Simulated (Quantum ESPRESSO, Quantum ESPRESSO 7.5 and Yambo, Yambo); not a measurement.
# MoSe2 (P6_3/mmc): Bethe-Salpeter spectra with Yambo

Wanted: excitons and ε₂ of MoSe2 (P6_3/mmc), with cost.

Method: PBE and many-body steps on it, plane waves, in Quantum ESPRESSO 7.5 and Yambo 5.3.0.

The database entry behind the starting cell has ideal inner coordinates that were not refined, so it need not match the best structure at ambient conditions.

### 1. The starting structure

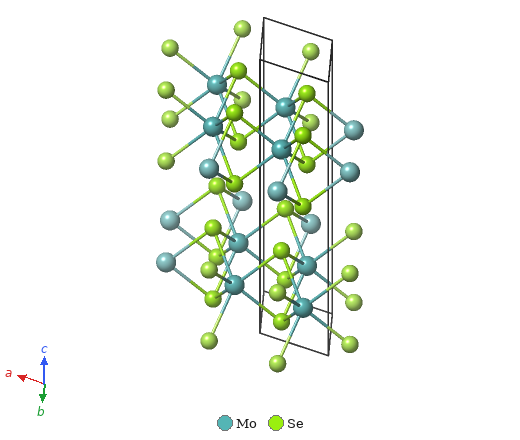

The cell as given, from a free direction (molybdenum teal, selenium green). 2×2×1 cells are drawn. Some periodic images of atoms are drawn too.

Geometry: measured (diffraction); atoms relaxed with PBE. The runs that relaxed it are not among those shown.

### 2. Empty states on the mesh, 6×6×1 mesh, 189 bands

This step: Quantum ESPRESSO 7.5; DFT, PBE, plane waves, norm-conserving pseudopotentials.

The sums over transitions need many empty states on a uniform mesh; this step solves for them.

File pw.in:

```
&control
  calculation = 'nscf'
  prefix = 'x'
  outdir = 'o'
  pseudo_dir = 'pseudo'
/
&system
  ibrav = 0
  nat = 6
  ntyp = 2
  ecutwfc = 104.0
  nbnd = 189
  force_symmorphic = .true.
/
&electrons
  conv_thr = 1e-9
  electron_maxstep = 80
  diago_full_acc = .true.
  diago_thr_init = 5e-6
/
ATOMIC_SPECIES
  Mo 95.95 Mo.upf
  Se 78.971 Se.upf
CELL_PARAMETERS angstrom
  3.2880000000 0.0000000000 0.0000000000
  -1.6440000000 2.8474915276 0.0000000000
  0.0000000000 0.0000000000 12.9000000000
ATOMIC_POSITIONS crystal
  Mo 0.3333333333 0.6666666667 0.2500000000
  Mo 0.6666666667 0.3333333333 0.7500000000
  Se 0.3333333333 0.6666666667 0.6202353616
  Se 0.6666666667 0.3333333333 0.1202353616
  Se 0.3333333333 0.6666666667 0.8797646383
  Se 0.6666666667 0.3333333333 0.3797646384
K_POINTS automatic
  6 6 1 0 0 0
```

Command:

```bash
$ OMP_NUM_THREADS=1 mpirun -n 8 pw.x -nk 4 -in pw.in > pw.out
```

Log:

```text
Program PWSCF v.7.5 starts

     This program is part of the open-source Quantum ESPRESSO suite
     for quantum simulation of materials; please cite
         "P. Giannozzi et al., J. Phys.:Condens. Matter 21 395502 (2009);
         "P. Giannozzi et al., J. Phys.:Condens. Matter 29 465901 (2017);
         "P. Giannozzi et al., J. Chem. Phys. 152 154105 (2020);
     in publications or presentations arising from this work. More details at

     Atomic positions and unit cell read from directory:
     o/x.save/

     Message from routine setup:
[...]
20.8060  20.8501  21.0558  22.2190  22.9996  23.3342  24.4625  24.6957
     [... 12 further rows ...]
    60.3750  60.4849  60.7020  61.8367  62.1741  62.3113  62.7932  62.8302
    63.7555  63.9892  64.1628  64.6336  64.6824

          k = 0.0000-0.5774 0.0000 ( 14632 PWs)   bands (ev):

     [... further k-points ...]

     highest occupied, lowest unoccupied level (ev):    13.5667   14.4100

     XML data file, pseudopotentials, collected wavefunctions

=------------------------------------------------------------------------------=
   JOB DONE.
=------------------------------------------------------------------------------=
```

The job ended after 36 s (8 MPI ranks of Arm Neoverse V1, shared host; peak memory 1.4 GiB).

Numbers from this step:

- gap: 0.8434 eV
- k of the valence top: 0, 0, 0
- k of the conduction bottom: 0.1667, 0.1667, 0
- least direct gap: 1.442 eV
- k points computed: 7
- lowest point of the top converged band, above the valence top: 50.1402 eV

On this mesh the gap is 0.843 eV.

The density comes from a self-consistent run that is not shown.

### 3. Conversion and set-up

This step: Yambo 5.3.0; conversion and set-up on PBE, plane waves, norm-conserving pseudopotentials.

The states are converted to the many-body program's format and the q mesh is built.

Command:

```bash
$ (cd o/x.save; p2y > p2y.log; mv SAVE ../..); yambo > setup.log
```

Log:

```text
 Yambo, version 5.3.0

 [02] CORE Variables Setup
 =========================

  [02.01] Unit cells
  ==================

  Cell kind             :  HCP
  Atoms in the cell     :  Mo  Se
  number of Mo atoms    :  2
  number of Se atoms    :   4

  List of atomic masses
  Mass of Mo    :  95.95000
  Mass of Se    :  78.97100

  List of atomic coordinates    : [cc]
  Mo1       : -0.31067E-09   3.5873       6.0944      order 1
  Mo2       :   3.10671   1.79366  18.28310  order 2
  Se1       : -0.31067E-09   3.5873       15.120      order 3
[...]
BZ  Q-points                                      :   36

 K/Q-points units:
 rlu = crystal or reduced units; cc = cartesian coordinates; iku = interal k-units

 Q [1]          [rlu]:  0.000000  0.000000  0.000000
 Q [2]          [rlu]: -0.41951E-17  0.16667       0.0000
 Q [3]          [rlu]: -0.83903E-17  0.33333       0.0000
 Q [4]          [rlu]:  0.12585E-16 -0.50000       0.0000
 Q [5]          [rlu]:  0.166667  0.166667  0.000000
 Q [6]          [rlu]:  0.166667  0.333333  0.000000
 Q [7]          [rlu]:  0.333333  0.333333  0.000000

  [03.01] X indexes
  =================

   [03.01.01] Sigma indexes
   ========================

 [06] Game Over & Game summary
```

### 4. Screening and self-energy, 6×6×1 mesh, 189 bands, screening to 115.6 eV

Now the one-shot GW correction: screening in the RPA, then the self-energy of the levels asked for.

This step: G0W0 on PBE, plane waves, norm-conserving pseudopotentials.

File gw1.in:

```
HF_and_locXC
gw0
dyson
ppa
em1d
rim_cut
RandQpts= 1000000
RandGvec= 1 RL
EXXRLvcs= 104 Ry
VXCRLvcs= 416 Ry
Chimod= "HARTREE"
% BndsRnXp
 1 | 189 |
%
NGsBlkXp= 8.5 Ry
% LongDrXp
 1 | 1 | 1 |
%
% GbndRnge
 1 | 189 |
%
DysSolver= "n"
ExtendOut
PPAPntXp= 27.21138 eV
% QPkrange
 1 | 7 | 54 | 70 |
%
```

Command:

```bash
$ OMP_NUM_THREADS=1 mpirun -n 8 yambo -F gw1.in -J gw1 -C gw1 > gw1.log
```

Log:

```text
 Yambo, version 5.3.0

 [02] CORE Variables Setup
 =========================

  [... cell, symmetries and grids as in the set-up ...]

  [02.05] Energies & Occupations
  ==============================

  [X] === General ===
  [X] Electronic Temperature                        :  0.000000  0.000000 [eV K]
  [X] Bosonic    Temperature                        :  0.000000  0.000000 [eV K]
  [X] Finite Temperature mode                       : no
  [X] El. density                                   :  0.10267E+25 [cm-3]
[...]
Sx RL components                                 :  14605

   QP @ state[ 1 ] K range                          :   1   7
   QP @ state[ 1 ] b range                          :   54   70
   GF energies kind                                 : Perdew, Burke & Ernzerhof(X)+Perdew, Burke & Ernzerhof(C)
   GF WF`s kind                                     : Perdew, Burke & Ernzerhof(X)+Perdew, Burke & Ernzerhof(C)
   Xs energies kind                                 : Perdew, Burke & Ernzerhof(X)+Perdew, Burke & Ernzerhof(C)
   Xs WF`s kind                                     : Perdew, Burke & Ernzerhof(X)+Perdew, Burke & Ernzerhof(C)

 [11] Game Over & Game summary
```

This step gave:

```
G0W0 gap on the mesh                         : 1.062 eV
starting gap on the mesh                     : 0.8434 eV
k of the valence top                         : 0, 0, 0
k of the conduction bottom                   : 0.1667, 0.1667, 0
least direct G0W0 gap on the computed points : 1.882 eV
```

The gap on the mesh goes from 0.84 eV to 1.06 eV, a correction of +0.22 eV.

The gap opens by 0.218 eV; the next steps shift the empty bands rigidly by 0.441 eV, the correction at the start's least direct gap.

### 5. Excitons

Light makes an electron and a hole together. The Bethe-Salpeter equation adds their screened attraction and their exchange, in a window of bands around the gap.

This step: Bethe-Salpeter equation on PBE with a scissors shift, plane waves, norm-conserving pseudopotentials.

File bse3.in:

```
optics
bss
bse
em1s
dipoles
rim_cut
RandQpts= 1000000
RandGvec= 1 RL
Chimod= "HARTREE"
BSKmod= "SEX"
BSEmod= "resonant"
BSSmod= "d"
BSENGexx= 30 Ry
BSENGBlk= 6 Ry
% BSEQptR
 1 | 1 |
%
% BSEBands
 51 | 70 |
%
% BEnRange
 0 | 7 | eV
%
% BDmRange
 0.1 | 0.1 | eV
%
BEnSteps= 141
% BLongDir
 1 | 0 | 0 |
%
% BndsRnXs
 1 | 121 |
%
NGsBlkXs= 6 Ry
% LongDrXs
 1 | 1 | 1 |
%
% KfnQP_E
 0.441 | 1.0 | 1.0 |
%
WRbsWF
```

Command:

```bash
$ OMP_NUM_THREADS=1 mpirun -n 8 yambo -F bse3.in -J bse3 -C bse3 > bse3.log
```

Log:

```text
 Yambo, version 5.3.0

 [02] CORE Variables Setup
 =========================

  [... cell, symmetries and grids as in the set-up ...]

  [02.05] Energies & Occupations
  ==============================

  [X] === General ===
  [X] Electronic Temperature                        :  0.000000  0.000000 [eV K]
  [X] Bosonic    Temperature                        :  0.000000  0.000000 [eV K]
  [X] Finite Temperature mode                       : no
  [X] El. density                                   :  0.10267E+25 [cm-3]
  [X] Fermi Level                                   :  13.56666 [eV]

  [X] === Gaps and Widths ===
  [X] Conduction Band Min                           :  0.843367 [eV]
  [X] Valence Band Max                              :  0.000000 [eV]
  [X] Filled Bands                                  :   62
  [X] Empty Bands                                   :   63  189
  [X] Direct Gap                                    :  1.441689 [eV]
  [X] Direct Gap localized at k                     :   7
  [X] Indirect Gap                                  :  0.843367 [eV]
  [X] Indirect Gap between kpts                     :   1   5
  [X] Last valence band width                       :  1.264848 [eV]
  [X] 1st conduction band width                     :  1.650039 [eV]

 [03] Transferred momenta grid and indexing
 ==========================================

 [BZ sampling] Q-grid is User defined and/or read from the database

 IBZ Q-points                                      :   7
 BZ  Q-points                                      :   36

 K/Q-points units:
 rlu = crystal or reduced units; cc = cartesian coordinates; iku = interal k-units

 Q [1]          [rlu]:  0.000000  0.000000  0.000000
 Q [2]          [rlu]: -0.41951E-17  0.16667       0.0000
 Q [3]          [rlu]: -0.83903E-17  0.33333       0.0000
 Q [4]          [rlu]:  0.12585E-16 -0.50000       0.0000
 Q [5]          [rlu]:  0.166667  0.166667  0.000000
 Q [6]          [rlu]:  0.166667  0.333333  0.000000
 Q [7]          [rlu]:  0.333333  0.333333  0.000000

  [03.01] X + BSE indexes
  =======================

   [03.01.01] Sigma indexes
   ========================

 [04] Coloumb potential Random Integration (RIM)
 ===============================================

  [04.01] RIM initialization
  ==========================

  * Diagonal components only detected *

  8 x (sBL volume)        :  0.067631 [a.u.]
  sBZ random points       :  1000000
  Points outside the sBZ  :   7993074
  RL volume               :  0.304340 [a.u.]
  Integrated volume       :  0.304604 [a.u.]

  [04.02] RIM integrals
  =====================

  Gamma point sphere radius             :  0.073904 [a.u.]
  Points outside the sphere             :   799512
  [Int_sBZ(q=0) 1/q^2]*(Vol_sBZ)^(-1/3) =:  7.606587
                                 should be <:  7.795600

  Summary of Coulomb integrals for non-metallic bands |Q|[au] RIM/Bare

  Q [1] 0.100000E-4 0.975754 * Q [2] 0.194611 0.982165
  Q [5] 0.337076 0.996521 * Q [3] 0.389222 0.997663
  Q [6] 0.514892 0.999189 * Q [4] 0.583833 1.000158
  Q [7] 0.674152 0.999910

 [WARNING] [Xs] User bands 1-121 break level degeneracy

 [05] External/Internal QP corrections
 =====================================

 [QP_apply] Action to be applied: USER defined scissor

  [05.01]  QP corrections report
  ==============================

  [K+QP] === General ===
  [K+QP] Electronic Temperature                     :  0.000000  0.000000 [eV K]
  [K+QP] Bosonic    Temperature                     :  0.000000  0.000000 [eV K]
  [K+QP] Finite Temperature mode                    : no
  [K+QP] El. density                                :  0.10267E+25 [cm-3]
  [K+QP] Fermi Level                                :  0.000000 [eV]

  [K+QP] === Gaps and Widths ===
  [K+QP] Conduction Band Min                        :  1.284367 [eV]
  [K+QP] Valence Band Max                           :  0.000000 [eV]
  [K+QP] Filled Bands                               :   62
  [K+QP] Empty Bands                                :   63  189
[...]
[coarse-grid] Minimum Bare Gap        [ev]:  0.843367
  [coarse-grid] Minimum Gap Correction  [ev]:  0.441000

  Eqp @ K [1]
  -208.1150 -208.1150 -208.1150 -208.1150 -147.6136 -147.6136 -147.6136 -147.6136
  -147.6136 -147.6136 -147.6136 -147.6136 -147.5655 -147.5655 -147.5655 -147.5655
  -61.17854 -61.17854 -47.80699 -47.80699 -47.80695 -47.80695 -47.80666 -47.80666
  -47.80662 -47.80662 -47.76556 -47.76556 -47.76524 -47.76524 -47.76466 -47.76466
  -47.76434 -47.76434 -47.75021 -47.74990 -47.74820 -47.74789 -35.34272 -35.34267
  -35.14546 -35.14546 -35.14545 -35.14545 -14.81645 -14.50197 -13.90216 -13.43689
[...]
[... 4 further rows ...]
[...]
Eqp @ K [2]
[...]
[... 4 further rows ...]
[...]
Eqp @ K [3]
[...]
[... 4 further rows ...]
[...]
Eqp @ K [4]
[...]
[... 4 further rows ...]
[...]
Eqp @ K [5]
[...]
[... 4 further rows ...]
[...]
Eqp @ K [6]
[...]
[... 4 further rows ...]
[...]
Eqp @ K [7]
[...]
7.12050   7.70700  10.17218  10.17218  10.22856  11.20729  11.20729  11.74628
     [... 4 further rows ...]
   26.93815  26.93815  27.54374  27.58790  27.58790  28.15909  28.15909  29.03136
   29.13783  29.28738  30.23622  30.23622  30.85920  30.85920  31.22507  32.46015

 [06] Dipoles
 ============

  [06.01] Setup: observables and procedures
  =========================================

  [WARNING] [x,Vnl] slows the Dipoles computation. To neglect it rename the ns.kb_pp file

  [WARNING] [r,Vnl^pseudo] included in position and velocity dipoles.

  [WARNING] In case H contains other non local terms, these are neglected

 [07] Static Dielectric Matrix
 =============================

 [SLK-Inversion]  Pools        :  2
 [SLK-Inversion]  BLACS grid   :  2  2

 [WR./bse3//ndb.em1s]------------------------------------------------------------
  Brillouin Zone Q/K grids (IBZ/BZ)                :    7   36    7   36
  RL vectors                                       :  17459 [WF]
  Coulomb cutoff potential                         : none
  Electronic Temperature                           :  0.000000 [K]
  Bosonic    Temperature                           :  0.000000 [K]
  Static diel. fun.  energies                      : Perdew, Burke & Ernzerhof(X)+Perdew, Burke & Ernzerhof(C)
  wavefunctions                                    : Perdew, Burke & Ernzerhof(X)+Perdew, Burke & Ernzerhof(C)
  Global Gauge                                     : length
  X matrix size                                    :  229
  X band range                                     :    1  121
  X e/h energy range                               : -1.000000 -1.000000 [eV]
  X Time ordering                                  : T
  X Hxc Kernel                                     : HARTREE
  X Drude frequency                                :  0.000000  0.000000
  X poles                                          :  100.0000 [o/o]
  RL vectors in the sum                            :  17459
  [r,Vnl] included                                 : yes
  Field direction                                  :  0.577350E-5  0.577350E-5  0.577350E-5
  BZ energy Double Grid                            : no
  BZ energy DbGd points                            : 0
  BZ Q point size factor                           : -1.000000
  X Optical Averaged directions                    : none

 [08] Bethe Salpeter Equation driver
 ===================================

  [08.01] Bethe Salpeter Equation @q1
  ===================================

   [08.01.01] Transition pre-analysis @q1
   ======================================

   [08.01.02] Transition Groups build-up @q1
   =========================================

   [BSK] Transition groups (total):  28
   [BSK] Size (resonant):   3456
   [BSK]         (total):   3456
   [BSK] N. of matrices :  1

   [08.01.03] Loading Dipoles @q1
   ==============================

   [08.01.04] Independent Particles properties @q1
   ===============================================

   ==========================================================

   [BSE] Exchange components :  2323
   [BSE] Correlation components :   229  1119

    [08.01.05.01] Screened interaction header I/O
    =============================================

    [08.01.05.02] Main kernel loop
    ==============================

    [08.01.05.03] Wave-Function Phases
    ==================================

    [BSE] WF phases found       :  72.14286 [o/o]

   [08.01.06] BSE solver(s) @q1
   ============================

   [SLK-Digonalization]  Pools        :  2
   [SLK-Digonalization]  BLACS grid   :  2  2

   [08.01.07] Diago Solver @q1
   ===========================

 [11] Game Over & Game summary
```

Numbers from this step:

```
transitions in the window                                      : 3456
direct gap of the transition levels                            : 1.883 eV
lowest state                                                   : 1.730 eV
first strong exciton (over a fiftieth of the strongest listed) : 1.730 eV
binding of the lowest state below the direct gap               : 0.1523 eV
Coulomb term of one mesh cell                                  : 0.1740 eV
```

The binding is 0.88 times the screened Coulomb term of one mesh cell (0.17 eV), so it is not shown settled.

The lowest state lies at 1.730 eV, 0.152 eV under the direct gap.

Lines within 3 meV are set at the lowest of them, and the highest group, which the list may cut short, is left out; lines within 3 meV are set at the lowest of them, and the highest group, which the list may cut short, is left out. Exciton lines, with heights relative to the strongest:

| position (eV) | lines merged | strength, relative |
| --- | --- | --- |
| 1.730 | 4 | 100 |
| 1.957 | 4 | 31 |
| 2.169 | 1 | 0.0 |
| 2.175 | 1 | 0.0 |
| 2.189 | 1 | 0.0 |
| 2.198 | 2 | 63 |
| 2.207 | 2 | 0.0 |
| 2.212 | 1 | 0.0 |
| 2.229 | 1 | 0.0 |

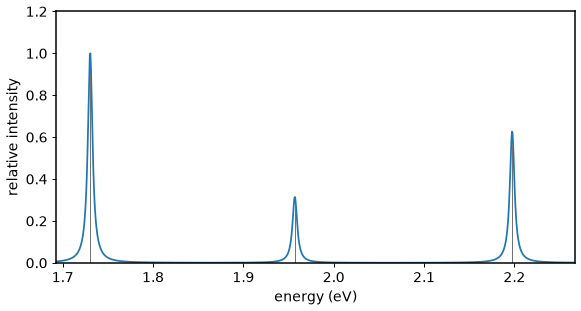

The exciton spectrum, broadened with Lorentzians of width 0.0062 eV; bars mark the lines.

The ε₂ has structure finer than the step of the table below, so its rows give means over 0.5 eV, whole bins alone (the curve runs from 0 to 7 eV). Peaks (eV: height): BSE 2.25: 19.3, 3.00: 41.0, 4.10: 22.3, 5.00: 15.2; no electron-hole interaction 2.40: 19.0, 3.20: 33.6, 3.45: 32.7, 4.35: 23.9, 5.30: 18.4.

Field along x; broadening 0.1 eV; transition window only. Limits: finite bands, cutoff and mesh; no spin-orbit coupling; coarse k mesh; exciton not shown settled in the k mesh. Table of ε₂ by photon energy; means over each step:

| photon energy (eV) | BSE | no electron-hole interaction |
| --- | --- | --- |
| 0.5 | 0.368 | 0.297 |
| 1.0 | 0.713 | 0.519 |
| 1.5 | 4.54 | 1.71 |
| 2.0 | 10.8 | 9.19 |
| 2.5 | 13.4 | 12.6 |
| 3.0 | 31.8 | 20.3 |
| 3.5 | 21.1 | 25.2 |
| 4.0 | 17.9 | 13.5 |
| 4.5 | 10.3 | 16.2 |
| 5.0 | 13.3 | 13.6 |
| 5.5 | 8.89 | 14.4 |
| 6.0 | 5.25 | 7.74 |
| 6.5 | 3.99 | 4.95 |

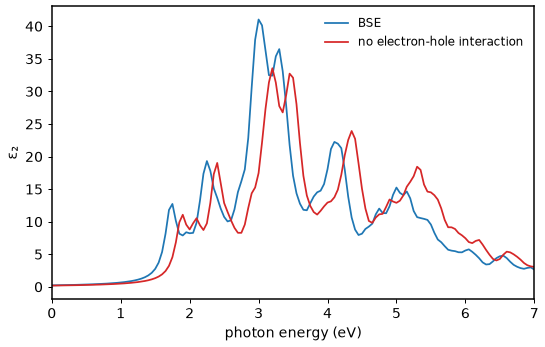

ε₂, plotted against photon energy.

[end of part 1 of 3]

[Paths, hosts, dates, memory and timing lines, banners, echoed tables and standing remarks are left out of the program output.]

[Logs are printed without paths, hosts, clocks, repeated set-up lines and the standing remarks that a program may print on its own settings, such as how far it seeks lower states.]

[Runs of the session that timed out or met a known fault of the program may be left out.]

[Hosts, paths, dates, database ids (printed as entryN), source tags and the programs' standing remarks are cut or masked in the printed files.]
